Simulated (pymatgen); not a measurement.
# SiO₂: powder lines when the lattice is scaled

SiO₂ (space group Pca2₁, No. 29); a = 8.908 Å, b = 9.203 Å and c = 16.124 Å (computed by DFT). Kinematic patterns for Cu Kα radiation (1.5418 Å), computed for this cell and for copies with all axes scaled by −1.0 % and +0.5 %.

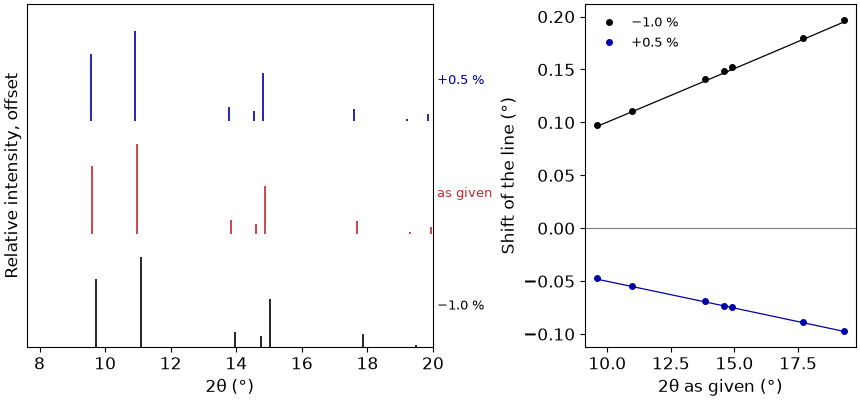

When every axis shrinks by 1.0 %, (010) at 9.61° moves by 0.10° and (020) at 19.29° by 0.20°. Differentiating Bragg's law gives Δ(2θ) = −2 tan θ · Δd/d (the curves on the right), so the same strain shifts lines at high angles most. That's why lattice constants are best taken from them. SiO₂ normally takes another structure (P3₁21).

What the underlying runs cost (pymatgen, X-ray powder pattern, SiO2): 3 runs, 4.7 to 6 s each, on 1 thread of Arm Neoverse N1, shared host.
